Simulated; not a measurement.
# SrLu2Al2O7 (I4/mmm): the equilibrium volume, part 2 of 2

At what volume is SrLu2Al2O7 (I4/mmm) free of pressure?

DFT PBE, scalar-relativistic, plane waves, PAW.

## 4. Relaxing cell and atoms

Contents of input.yaml:

```yaml
crystal:
  lattice:
    - [-1.8597876779, 1.8597876779, 9.659781997]
    - [1.8597876779, -1.8597876779, 9.659781997]
    - [1.8597876779, 1.8597876779, -9.659781997]
  atoms:
    - { symbol: Al, position: [0.0988256266, 0.0988256266, 0.0] }
    - { symbol: Al, position: [0.9011743734, 0.9011743734, 0.0] }
    - { symbol: Lu, position: [0.6823237998, 0.6823237998, 0.0] }
    - { symbol: Lu, position: [0.3176762002, 0.3176762002, 0.0] }
    - { symbol: O, position: [0.3920027353, 0.8920027353, 0.5] }
    - { symbol: O, position: [0.8920027353, 0.3920027353, 0.5] }
    - { symbol: O, position: [0.6079972647, 0.1079972647, 0.5] }
    - { symbol: O, position: [0.1079972647, 0.6079972647, 0.5] }
    - { symbol: O, position: [0.7935357484, 0.7935357484, 0.0] }
    - { symbol: O, position: [0.2064642516, 0.2064642516, 0.0] }
    - { symbol: O, position: [0.0, 0.0, 0.0] }
    - { symbol: Sr, position: [0.5, 0.5, 0.0] }
basis:
  ecutwfc: 420
kpoints:
  mp_grid: { grid: [8, 8, 8] }
hamiltonian:
  xc: pbe
scf:
  occupations: { method: gaussian, width: 0.02 }
output:
  forces: true
  stress: true
  eigenvalues: true
relax:
  adjacent_minimum: "off"
  f_tol: 0.01
  max_steps: 50
  cell: { stress_tol: 0.1 }
```

The run is started by

```bash
$ dft run input.yaml --threads 8 --pin off --max-ram 14336MiB --backend cpu --events-out ev --progress --plain --runs-dir out
```

Log:

```text
Warning: RAYON_NUM_THREADS=8 ignored (pool sized by the plan → 8); use --threads N
basis.fft_grid_basis auto: the FFT boxes are laid along the combinations [[1, 0, 1], [0, 1, 1], [0, 0, 1]] of the cell's own vectors, 3.720, 3.720 and 10.011 Å long. The dense box has 25×25×72 points. Along the cell's own vectors, as sized, it would have 72×72×72, 8.29 times as many. Of the 16 symmetry operations that the crystal satisfies within crystal.symmetry.tolerance (time reversal apart; of a slab, those that keep its plane) the dense box along the cell's own vectors carries 16, and the one as laid loses 12 of those. basis.fft_grid_basis: typed keeps the cell's own vectors: state it where this run's energies or levels are differenced outside the engine with another run's, or held beside a run that keeps those vectors.
Engine: dft, aarch64-unknown-linux-gnu
Pseudopotentials: kind: paw
Pseudopotential: Al, paw, valence charge 3, recommended cutoff 420 eV (normal), Al.paw
Pseudopotential: Lu, paw, valence charge 25, recommended cutoff 420 eV (normal), Lu.paw
Pseudopotential: O, paw, valence charge 6, recommended cutoff 420 eV (normal), O.paw
Pseudopotential: Sr, paw, valence charge 10, recommended cutoff 420 eV (normal), Sr.paw
Functional definition: PBE
  parameter kappa = 0.804
  parameter beta = 0.06672455060314922
  exchange = pbe_x(kappa = kappa, mu = beta*pi^2/3)
  correlation = pbe_c(beta = beta)
Crystal: 12 atoms, lattice volume = 133.645 Å³
Basis set: ecut = 420 eV, 2613 PW (Γ), FFT grids on a1+a3, a2+a3, a3, exchange–correlation on 50×50×144 points (8 copies of the dense FFT grid, shifted against one another)
Bands: 66, of which v1, the nominal top of the filled ones, is band 54 counted from 1 (53 counted from 0)
Symmetry: 16 space group operations
Space group: I4/mmm (ITA 139), of the structure as read, at distance tolerance 5.1e-5 Å
k-points: 59 of 512
Non-local potential: Al, projectors of the file, l = 0: 2, l = 1: 2, l = 2: 1
Non-local potential: Lu, projectors of the file, l = 0: 3, l = 1: 2, l = 2: 2, l = 3: 3
Non-local potential: O, projectors of the file, l = 0: 2, l = 1: 2, l = 2: 1
Non-local potential: Sr, projectors of the file, l = 0: 3, l = 1: 2, l = 2: 2
PAW form: soft (Blöchl's): semilocal exchange-correlation on the pseudo side does not see the compensation charge
PAW one-centre angular grid: Al, 110 points (default); XC on 64 Gauss nodes
PAW one-centre angular grid: Lu, 590 points (default); XC on 64 Gauss nodes
PAW one-centre angular grid: O, 110 points (default); XC on 64 Gauss nodes
PAW one-centre angular grid: Sr, 110 points (default); XC on 64 Gauss nodes
Initial density: superposition of atomic densities (neutral atoms: chi_scale 0, normalization atom), corrected by the library's trained network
Initial wavefunctions: pseudopotential atomic-orbital guess
Functional: x = pbe(κ = 0.804, μ = 0.2195149727645171), c = pbe(β = 0.06672455060314922)
SCF iter   1: F=—  HF=-38076.803011 eV  |F-HF|=—  |Δ(HF+E_count)|=         —  Δρ=3.60e-3  dr2=3.57e-2  ethr=1.77e-3  ⟨swp⟩=9.5  Hψ=21007  notcnv=0  defer=18
preconditioner: auto → Resta (q_TF=auto, 2.633 Å⁻¹)  ε∞=5.7  [insulator: Δε(μ)=4.163 eV  Ē_g=15.008 eV  σ=0.020 eV  W_gap=1.00  n_scr=44 (ndim 8)  ℏωp=32.4 eV  f_vac=0.000  D(μ)=0.00/eV (n_scr^D=0)  ε∞_Penn≈5.7]
SCF iter   2: F=—  HF=-38076.794760 eV  |F-HF|=—  |Δ(HF+E_count)|=   8.25e-3  Δρ=1.84e-3  dr2=1.10e-2  ethr=3.31e-5  ⟨swp⟩=3.8  Hψ=8723  notcnv=0  defer=351
SCF iter   3: F=—  HF=-38076.792865 eV  |F-HF|=—  |Δ(HF+E_count)|=   1.90e-3  Δρ=8.73e-4  dr2=3.21e-3  ethr=1.02e-5  ⟨swp⟩=3.7  Hψ=6325  notcnv=0  defer=351
SCF iter   4: F=—  HF=-38076.791953 eV  |F-HF|=—  |Δ(HF+E_count)|=   9.13e-4  Δρ=4.71e-4  dr2=5.26e-4  ethr=2.97e-6  ⟨swp⟩=3.2  Hψ=6975  notcnv=0  defer=351
SCF iter   5: F=—  HF=-38076.791723 eV  |F-HF|=—  |Δ(HF+E_count)|=   2.30e-4  Δρ=3.33e-4  dr2=1.10e-4  ethr=4.87e-7  ⟨swp⟩=2.0  Hψ=6575  notcnv=0  defer=351
SCF iter   6: F=—  HF=-38076.791708 eV  |F-HF|=—  |Δ(HF+E_count)|=   1.52e-5  Δρ=1.14e-4  dr2=2.07e-5  ethr=1.02e-7  ⟨swp⟩=2.0  Hψ=6461  notcnv=0  defer=351
SCF iter   7: F=—  HF=-38076.792537 eV  |F-HF|=—  |Δ(HF+E_count)|=   8.29e-4  Δρ=7.72e-5  dr2=6.66e-6  ethr=1.91e-8  ⟨swp⟩=2.0  Hψ=6901  notcnv=0  defer=351
SCF iter   8: F=—  HF=-38076.792536 eV  |F-HF|=—  |Δ(HF+E_count)|=   1.18e-6  Δρ=1.93e-5  dr2=4.72e-7  ethr=6.16e-9  ⟨swp⟩=2.0  Hψ=6359  notcnv=0  defer=351
SCF iter   9: F=-38076.792536 eV  HF=-38076.792536 eV  |F-HF|=5.78e-9  |Δ(HF+E_count)|=   5.55e-8  Δρ=7.61e-6  dr2=7.05e-8  ethr=9.26e-11  ⟨swp⟩=15.0  Hψ=28325  notcnv=0
SCF 1 converged in 9 iterations: F = -38076.792536 eV  dr2 = 7.05e-8
relax step   1: F+E_penalty+E_count = -38076.79253610 eV  Δ(F+E_penalty+E_count) = +0.000e0 eV  max|allowed force component| = 3.246e-2 eV/Å  Δτ_max = 0.0000 Å  P = +0.117 GPa  Ω = 133.645 Å³  (9 SCF iters, dr2 threshold 1.00e-7 eV, accepted)
Crystal: 12 atoms, lattice volume = 133.707 Å³
Initial density: handed on by an earlier stage of this run
Initial wavefunctions: those handed on with the density
iter 1 solved again at ethr=3.03e-8 eV; its pass at ethr=3.10e-3 eV (dr2=3.27e-5 eV) is discarded
SCF iter   1: F=—  HF=-38076.791569 eV  |F-HF|=—  |Δ(HF+E_count)|=         —  Δρ=1.60e-4  dr2=3.13e-5  ethr=3.03e-8  ⟨swp⟩=4.4  Hψ=16045  notcnv=0  defer=2
preconditioner: auto → Resta (q_TF=auto, 2.633 Å⁻¹)  ε∞=5.5  [insulator: Δε(μ)=4.108 eV  Ē_g=15.479 eV  σ=0.020 eV  W_gap=1.00  n_scr=44 (ndim 8)  ℏωp=32.7 eV  f_vac=0.001  D(μ)=0.00/eV (n_scr^D=0)  ε∞_Penn≈5.5]
SCF iter   2: F=—  HF=-38076.792392 eV  |F-HF|=—  |Δ(HF+E_count)|=   8.24e-4  Δρ=5.83e-5  dr2=4.36e-6  ethr=2.90e-8  ⟨swp⟩=2.0  Hψ=6686  notcnv=0
SCF iter   3: F=—  HF=-38076.792391 eV  |F-HF|=—  |Δ(HF+E_count)|=   1.10e-6  Δρ=2.85e-5  dr2=6.00e-7  ethr=4.04e-9  ⟨swp⟩=2.0  Hψ=6735  notcnv=0
SCF iter   4: F=—  HF=-38076.792391 eV  |F-HF|=—  |Δ(HF+E_count)|=   8.33e-8  Δρ=1.59e-5  dr2=1.82e-7  ethr=8.50e-11  ⟨swp⟩=12.1  Hψ=27591  notcnv=0
SCF iter   5: F=—  HF=-38076.792391 eV  |F-HF|=—  |Δ(HF+E_count)|=   2.30e-8  Δρ=6.42e-6  dr2=4.41e-8  ethr=8.50e-11  ⟨swp⟩=7.7  Hψ=21258  notcnv=0
SCF iter   6: F=-38076.792391 eV  HF=-38076.792391 eV  |F-HF|=8.73e-10  |Δ(HF+E_count)|=   4.55e-8  Δρ=2.06e-6  dr2=5.56e-9  ethr=4.08e-11  ⟨swp⟩=6.2  Hψ=17381  notcnv=0
SCF 2 converged in 6 iterations: F = -38076.792391 eV  dr2 = 5.56e-9
relax step   2: F+E_penalty+E_count = -38076.79239101 eV  Δ(F+E_penalty+E_count) = +1.451e-4 eV  max|allowed force component| = 1.303e-2 eV/Å  Δτ_max = 0.0010 Å  P = +0.047 GPa  Ω = 133.707 Å³  energy of the carried Pulay correction = -2.608e-4 eV  (6 SCF iters, dr2 threshold 9.18e-8 eV, accepted)
Crystal: 12 atoms, lattice volume = 133.745 Å³
iter 1 solved again at ethr=1.67e-8 eV; its pass at ethr=3.10e-3 eV (dr2=1.80e-5 eV) is discarded
SCF iter   1: F=—  HF=-38076.791446 eV  |F-HF|=—  |Δ(HF+E_count)|=         —  Δρ=1.25e-4  dr2=1.55e-5  ethr=1.67e-8  ⟨swp⟩=3.7  Hψ=17500  notcnv=0
preconditioner: auto → Resta (q_TF=auto, 2.633 Å⁻¹)  ε∞=5.5  [insulator: Δε(μ)=4.102 eV  Ē_g=15.477 eV  σ=0.020 eV  W_gap=1.00  n_scr=44 (ndim 8)  ℏωp=32.7 eV  f_vac=0.001  D(μ)=0.00/eV (n_scr^D=0)  ε∞_Penn≈5.5]
SCF iter   2: F=—  HF=-38076.792274 eV  |F-HF|=—  |Δ(HF+E_count)|=   8.29e-4  Δρ=5.06e-5  dr2=2.12e-6  ethr=1.44e-8  ⟨swp⟩=2.0  Hψ=6803  notcnv=0
SCF iter   3: F=—  HF=-38076.792274 eV  |F-HF|=—  |Δ(HF+E_count)|=   3.60e-7  Δρ=2.44e-5  dr2=5.89e-7  ethr=1.96e-9  ⟨swp⟩=2.0  Hψ=6810  notcnv=0
SCF iter   4: F=—  HF=-38076.792274 eV  |F-HF|=—  |Δ(HF+E_count)|=   8.39e-9  Δρ=1.02e-5  dr2=1.08e-7  ethr=5.46e-10  ⟨swp⟩=2.0  Hψ=6961  notcnv=0
SCF iter   5: F=—  HF=-38076.792274 eV  |F-HF|=—  |Δ(HF+E_count)|=   1.54e-8  Δρ=5.30e-6  dr2=3.19e-8  ethr=2.56e-11  ⟨swp⟩=11.4  Hψ=26288  notcnv=0
SCF iter   6: F=-38076.792274 eV  HF=-38076.792274 eV  |F-HF|=1.09e-9  |Δ(HF+E_count)|=   3.80e-8  Δρ=2.07e-6  dr2=5.60e-9  ethr=2.56e-11  ⟨swp⟩=6.0  Hψ=18285  notcnv=0
SCF 3 converged in 6 iterations: F = -38076.792274 eV  dr2 = 5.60e-9
relax step   3: F+E_penalty+E_count = -38076.79227401 eV  Δ(F+E_penalty+E_count) = +1.170e-4 eV  max|allowed force component| = 8.245e-3 eV/Å  Δτ_max = 0.0008 Å  P = -0.005 GPa  Ω = 133.745 Å³  energy of the carried Pulay correction = -4.227e-4 eV  (6 SCF iters, dr2 threshold 2.77e-8 eV, accepted)
Initial wavefunctions: pseudopotential atomic-orbital guess (no wavefunctions were taken with the density)
iter 1 solved again at ethr=6.36e-7 eV; its pass at ethr=3.10e-3 eV (dr2=6.87e-4 eV) is discarded
SCF iter   1: F=—  HF=-38076.791881 eV  |F-HF|=—  |Δ(HF+E_count)|=         —  Δρ=1.43e-5  dr2=1.25e-7  ethr=6.36e-7  ⟨swp⟩=4.4  Hψ=34849  notcnv=0
eigensolver tolerance schedule: the retry pair's looser diagonalisation over-reported the residual by 5494.64 of it (diagonalisation noise at an unbounded share of the residual, at the tolerance the schedule requests for it); recorded, not acted on — ethr = c·dr2/N_el stays at c = 1.0e-1
SCF iter   2: F=—  HF=-38076.792714 eV  |F-HF|=—  |Δ(HF+E_count)|=   8.33e-4  Δρ=1.07e-5  dr2=7.54e-8  ethr=1.16e-10  ⟨swp⟩=4.5  Hψ=13903  notcnv=0
SCF iter   3: F=—  HF=-38076.792714 eV  |F-HF|=—  |Δ(HF+E_count)|=   8.41e-9  Δρ=6.05e-6  dr2=1.80e-8  ethr=6.98e-11  ⟨swp⟩=2.1  Hψ=5820  notcnv=0
SCF iter   4: F=—  HF=-38076.792714 eV  |F-HF|=—  |Δ(HF+E_count)|=   1.02e-8  Δρ=1.55e-6  dr2=1.69e-9  ethr=1.67e-11  ⟨swp⟩=2.0  Hψ=6594  notcnv=0
SCF iter   5: F=—  HF=-38076.792714 eV  |F-HF|=—  |Δ(HF+E_count)|=  4.07e-10  Δρ=7.69e-7  dr2=4.49e-10  ethr=1.00e-12  ⟨swp⟩=8.5  Hψ=23982  notcnv=0
SCF iter   6: F=-38076.792714 eV  HF=-38076.792714 eV  |F-HF|=6.55e-11  |Δ(HF+E_count)|=  2.40e-10  Δρ=2.97e-7  dr2=9.88e-11  ethr=1.00e-12  ⟨swp⟩=5.9  Hψ=17535  notcnv=0
SCF 4 converged in 6 iterations: F = -38076.792714 eV  dr2 = 9.88e-11
relax step   4: F+E_penalty+E_count = -38076.79271390 eV  Δ(F+E_penalty+E_count) = -4.399e-4 eV  max|allowed force component| = 8.267e-3 eV/Å  Δτ_max = 0.0000 Å  P = +0.001 GPa  Ω = 133.745 Å³  stress off target by 5.37e-2 GPa  SCF on the basis re-selected at this cell (its energy is not comparable with the rows above)  (6 SCF iters)
basis re-selected at this cell: Δ(F+E_penalty+E_count) = -4.399e-4 eV, ΔP = +0.006 GPa vs the last step (what re-selecting the basis moved, of the pressure what is left beyond the Pulay correction that the steps carried, after the strain that the cell walked since its last selection, with what the two solves' SCF thresholds leave and, on support functions, any second-order correction that the steps lacked; it is no measure of the basis error at this ecutwfc). This SCF's stress stands 5.37e-2 GPa from its target on what of the cell is left free (relax.cell.stress_tol is 1.00e-1 GPa) and its largest allowed force component is 8.27e-3 eV/Å (relax.f_tol is 1.00e-2 eV/Å): within both
SCF converged after 6 iterations
Free energy (F): -38076.792714 eV
Harris-Foulkes:  -38076.792714 eV  (|F-HF|=6.55e-11)
Internal energy: -38076.792714 eV  (E = F + TS)
E sigma→0 (E₀):  -38076.792714 eV
Fermi energy:    13.522570 eV
--- Per-component energies (eV) ---
  E_band       = 159.214888
  E_kinetic    = 2380.216269
  E_local      = -18006.360929  (includes V_loc(G=0)·N_el)
  E_nonlocal   = 1708.702881
  E_hartree    = 7540.272449
  E_xc         = -1218.355310
  E_vxc        = -1412.849307  (∫ρ·V_xc dr)
  E_paw        = -19484.652936  (= ΣΔE_a)
  E_vpaw       = 408.943285  (= ΣTr[D̂ρ^β])
  E_aug_tail   = 0.017465  (compensation charges beyond the density's cutoff)
  E_ewald      = -10996.632602
  E_smearing   = -0.000000  (= −TS)
  E_closure    = -0.000000  (closes the sum)
  Σ components = -38076.792714   (vs F -38076.792714, Δ=0.00e0)
--- Forces (eV/Å), atoms counted from 1 ---
  atom   1  Al     0.00000000     0.00000000    -0.00171109
  atom   2  Al     0.00000000    -0.00000000     0.00171109
  atom   3  Lu    -0.00000000     0.00000000     0.00026752
  atom   4  Lu    -0.00000000     0.00000000    -0.00026752
  atom   5  O      0.00000000    -0.00000000     0.00312364
  atom   6  O      0.00000000     0.00000000     0.00312364
  atom   7  O      0.00000000    -0.00000000    -0.00312364
  atom   8  O     -0.00000000    -0.00000000    -0.00312364
  atom   9  O     -0.00000000     0.00000000    -0.00826673
  atom  10  O      0.00000000     0.00000000     0.00826673
  atom  11  O      0.00000000     0.00000000     0.00000000
  atom  12  Sr    -0.00000000     0.00000000    -0.00000000
  max |Σ_I F_I| component: 1.73e-18 eV/Å
--- Stress (GPa, compression-positive) ---
        0.028328       0.000000       0.000000
        0.000000       0.028328      -0.000000
        0.000000      -0.000000      -0.053720
  P = ⅓ Tr σ = 0.0010 GPa (0.010 kbar)
--- Band table (eV; the first three rows and the last of 59) ---
  k-point 0: bands = ["-42.4593", "-42.4512", "-21.1332", "-13.4157", "-13.2647", "-13.2038", "-13.2038", "-13.1509", "-13.1509", "-6.8975", "-6.7378", "-4.9184", "-4.9050", "-4.8955", "-4.4860", "-4.2942", "-3.0541", "-3.0541", "-3.0225", "6.5000", "6.5000", "6.5077", "6.5077", "6.7883", "7.4674", "8.3496", "8.6313", "8.6313", "8.6536", "8.6536", "8.6821", "8.7321", "8.7429", "8.8823", "8.9006", "8.9006", "8.9068", "8.9326", "8.9326", "9.3176", "9.4285", "9.4748", "9.4791", "9.5841", "9.5841", "10.1574", "10.1574", "10.5862", "10.5862", "10.6240", "10.6240", "10.7941", "11.0509", "11.0509", "15.5737", "16.2203", "16.6239", "17.2071", "17.3082", "17.8366", "17.9816", "18.3719", "18.3719", "18.4766", "18.6993", "19.7740"]
  k-point 1: bands = ["-42.4576", "-42.4506", "-21.1219", "-13.3897", "-13.3258", "-13.2347", "-13.1989", "-13.1780", "-13.1625", "-6.7529", "-6.5858", "-5.0418", "-5.0342", "-4.9959", "-4.4664", "-4.3245", "-3.0736", "-3.0493", "-2.8150", "6.0353", "6.0987", "6.9257", "6.9300", "6.9879", "7.6315", "8.2795", "8.5459", "8.5763", "8.5784", "8.6243", "8.7359", "8.7640", "8.7710", "8.8571", "8.8657", "8.9026", "8.9200", "8.9241", "8.9411", "9.1006", "9.2114", "9.2328", "9.2578", "9.3801", "9.6176", "9.8435", "10.2635", "10.3783", "10.4695", "10.5937", "10.6412", "10.7574", "10.7951", "11.0175", "16.1814", "16.4008", "17.2156", "17.5818", "17.7075", "17.9242", "18.2076", "18.7730", "18.8042", "18.8883", "19.1577", "19.9007"]
  k-point 2: bands = ["-42.4533", "-42.4492", "-21.0954", "-13.3778", "-13.3418", "-13.3088", "-13.2824", "-13.2433", "-13.1494", "-6.4060", "-6.1893", "-5.3138", "-5.2213", "-5.1041", "-4.4748", "-4.3932", "-3.1372", "-3.1258", "-2.6657", "5.2782", "5.4170", "7.1693", "7.7434", "7.8962", "7.9698", "7.9937", "8.0663", "8.4197", "8.4817", "8.6381", "8.6599", "8.7762", "8.8028", "8.8258", "8.8446", "8.8791", "8.8796", "8.9014", "8.9270", "8.9341", "8.9473", "9.0040", "9.0666", "9.1657", "9.2709", "9.6495", "9.7951", "10.2813", "10.4371", "10.7059", "10.7253", "10.7564", "10.8315", "11.2399", "16.6582", "17.2009", "17.9413", "18.2923", "18.6524", "18.8459", "18.9866", "18.9936", "19.2158", "19.2732", "19.4197", "19.9350"]
  k-point 58: bands = ["-42.4593", "-42.4512", "-21.1332", "-13.4184", "-13.2617", "-13.2038", "-13.2038", "-13.1509", "-13.1509", "-6.9582", "-6.6792", "-4.9057", "-4.8948", "-4.8038", "-4.5251", "-4.3945", "-3.0542", "-3.0542", "-2.9973", "6.4657", "6.4657", "6.5414", "6.5414", "6.9039", "7.3661", "8.1566", "8.6413", "8.6413", "8.6466", "8.6466", "8.6845", "8.7431", "8.8823", "8.8885", "8.8930", "8.8930", "8.9068", "8.9362", "8.9362", "9.1070", "9.3047", "9.5976", "9.5976", "9.6082", "10.1790", "10.2778", "10.2894", "10.2894", "10.3056", "10.3056", "10.8963", "10.8963", "10.9009", "10.9009", "15.7191", "15.8769", "16.8338", "17.3299", "17.7030", "17.9368", "18.0136", "18.0691", "18.7037", "18.9440", "18.9440", "19.1815"]
--- Relaxed structure (3 steps of the walk, 3 accepted, 1 SCFs on fresh bases) ---
  F+E_penalty+E_count = -38076.79271390 eV   max|allowed force component| = 8.267e-3 eV/Å   (the final SCF, on the basis selected at the relaxed cell)
  cell:  # Å, volume = 133.7449 Å³
    - [-1.8607813655770367, 1.8607813655770367, 9.656648135934475]
    - [1.8607813655770367, -1.8607813655770367, 9.656648135934475]
    - [1.8607813655770367, 1.8607813655770367, -9.656648135934475]
  atoms:
    - { symbol: Al, position: [0.098799163294262, 0.098799163294262, -2.2592349876998873e-35] }
    - { symbol: Al, position: [0.9012008367057377, 0.9012008367057377, -3.573346686569136e-35] }
    - { symbol: Lu, position: [0.6823121820277173, 0.6823121820277173, 1.459122902561064e-35] }
    - { symbol: Lu, position: [0.3176878179722825, 0.3176878179722825, 1.0413528497792012e-35] }
    - { symbol: O, position: [0.391943345656959, 0.891943345656959, 0.5] }
    - { symbol: O, position: [0.891943345656959, 0.391943345656959, 0.5] }
    - { symbol: O, position: [0.608056654343041, 0.10805665434304099, 0.5] }
    - { symbol: O, position: [0.10805665434304099, 0.608056654343041, 0.5] }
    - { symbol: O, position: [0.7935772542727099, 0.7935772542727099, -5.333951036014976e-36] }
    - { symbol: O, position: [0.20642274572728989, 0.20642274572728989, -9.275105308290026e-41] }
    - { symbol: O, position: [-4.658347914772849e-22, -4.658347914773004e-22, -1.7781908545859223e-35] }
    - { symbol: Sr, position: [0.49999999999999994, 0.49999999999999994, -1.5813835794738004e-35] }
```

Wall time 20 s (8 threads of Arm Neoverse V2, shared host); peak memory 0.95 GiB.

Step by step:

```
step  energy from step 1 (meV/atom)  largest force component (eV/Å)  pressure (GPa)  volume (Å³/atom)
   1                            0.0                           0.032            0.12            11.137
   2                            0.0                           0.013            0.05            11.142
   3                            0.0                           0.008            0.00            11.145
   4                            0.0                           0.008            0.00            11.145
```

Step 1 is the start. Step 4 repeats the geometry before it on a plane-wave basis chosen anew for the final cell, which leaves the energy as it was.

In short: volume 11.145 Å³/atom, pressure 0.00 GPa, gap on the mesh 4.10 eV.

## 5. The volume search in one table

```
step  level   mesh  relaxed  volume (Å³/atom)  pressure (GPa)
   2    PBE  6×6×6  nothing            11.293           -3.02
   3    PBE  8×8×8      all            11.137            0.12
   4    PBE  8×8×8      all            11.145            0.00
```

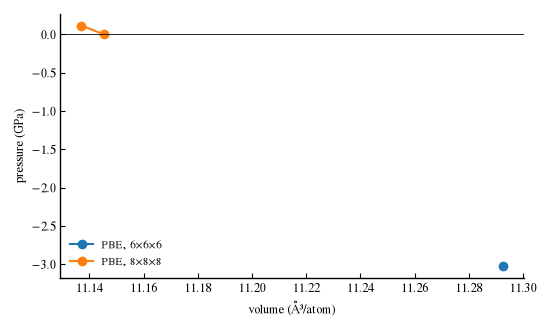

Pressure against volume, run by run.

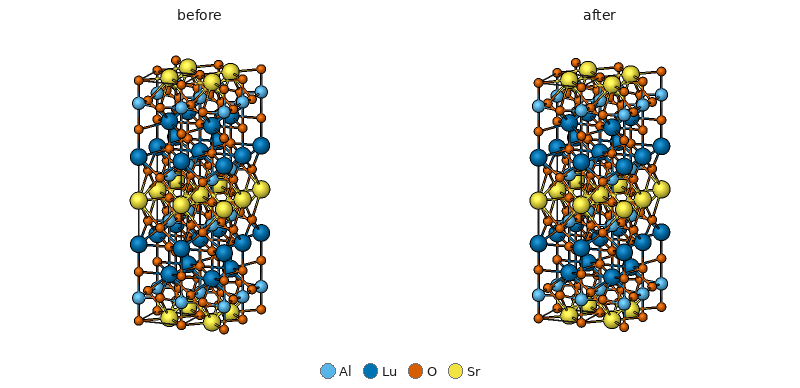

The structure before (left) and after (right), at one scale. Drawn in the start's conventional cell.

How the cell compares, before and after:

| cell as typed | before | after | change |
| --- | --- | --- | --- |
| a (Å) | 10.195 | 10.009 | -1.8 % |
| b (Å) | 10.195 | 10.009 | -1.8 % |
| c (Å) | 10.195 | 10.009 | -1.8 % |
| α (°) | 159.04 | 158.57 | -0.47° |
| β (°) | 159.04 | 158.57 | -0.47° |
| γ (°) | 29.81 | 30.49 | +0.68° |
| volume (Å³/atom) | 11.293 | 11.145 | -1.3 % |
| shortest distance (Å) | 1.864 | 1.869 | +0.3 % |
| space group | I4/mmm | I4/mmm | same |

## 6. What came out

The summary covers parts 1 to 2. Changes of volume or cell count from the first structure of part 1.

| quantity | value |
| --- | --- |
| volume | 11.145 Å³/atom |
| pressure | 0.00 GPa |
| conventional cell | a = 3.722 Å, b = 3.722 Å, c = 19.313 Å, α = 90.00°, β = 90.00°, γ = 90.00° |
| gap on the mesh | 4.10 eV |

**Reading.** Over the 3 runs shown the cell moved from 11.29 to 11.15 Å³/atom, a change of -1.3 %, where the pressure is zero within 0.01 GPa. Spin–orbit coupling is left out, though the cell holds Lu; it splits the 4f levels.

These are semilocal Kohn-Sham gaps, which aren't the measured quantity. Such gaps usually fall short of the measured ones.
